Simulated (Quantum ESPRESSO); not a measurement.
# Atomic motion in the optical modes of BaZrO₃

BaZrO₃ in the cubic space group Pm3̄m. Drawn are three of the zone-centre modes. The arrows give direction and relative size of each atom's displacement. Modes computed with PBE in Quantum ESPRESSO (a plane-wave cutoff of 748 eV and 6 × 6 × 6 k-points), at the computed lattice constants.

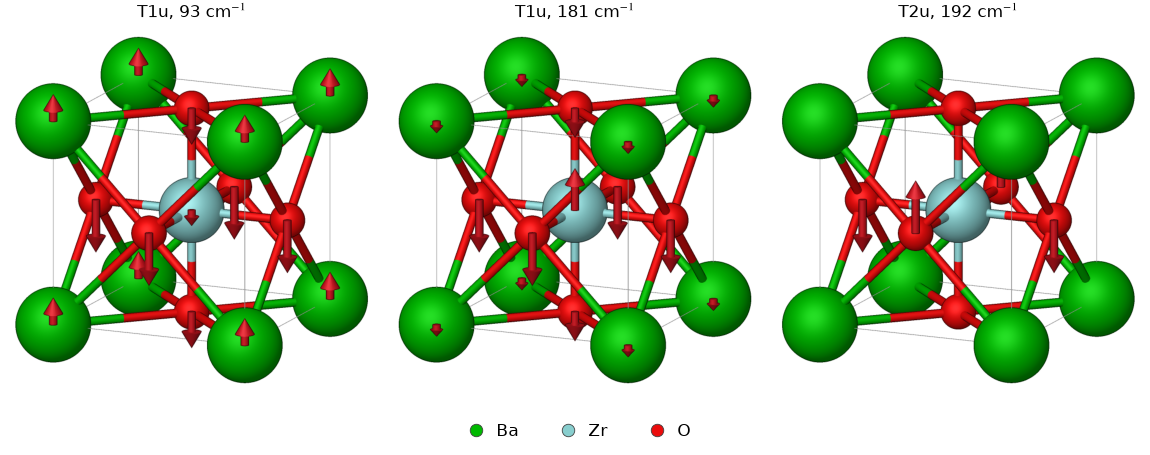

The T1u mode at 93 cm⁻¹ is threefold, so the motion can also point elsewhere; in it O has 47 % of the kinetic energy. It absorbs infrared light. The T1u mode at 181 cm⁻¹ is threefold, so the motion can also point elsewhere; in it Zr has 57 % of the kinetic energy. It absorbs infrared light. The T2u mode at 192 cm⁻¹ is threefold, so the motion can also point elsewhere; in it only O atoms move. It absorbs no infrared light. For polar vibrations these are the transverse frequencies; the longitudinal partner, which the crystal's own electric field lifts, lies higher.

Measured cost of this study's runs, whether or not they are used above (PBE, BaZrO3, 5 atoms, k-mesh 6×6×6, cutoff 55 Ry), on shared hosts:

| program | run | hardware | wall time |
| --- | --- | --- | --- |
| Quantum ESPRESSO's pw.x | SCF | 4 MPI ranks of Arm Neoverse V1 | 22 s |
| Quantum ESPRESSO's ph.x | phonons by linear response | 4 MPI ranks of Arm Neoverse V1 | 11 min |
| Quantum ESPRESSO's dynmat.x | zone-centre modes, IR and Raman | 1 thread of Arm Neoverse V1 | 0.46 s |

Each time is that of one step. Some steps read the files of earlier runs, which need not all be listed here.

[This study's Quantum ESPRESSO runs used version 7.5.]
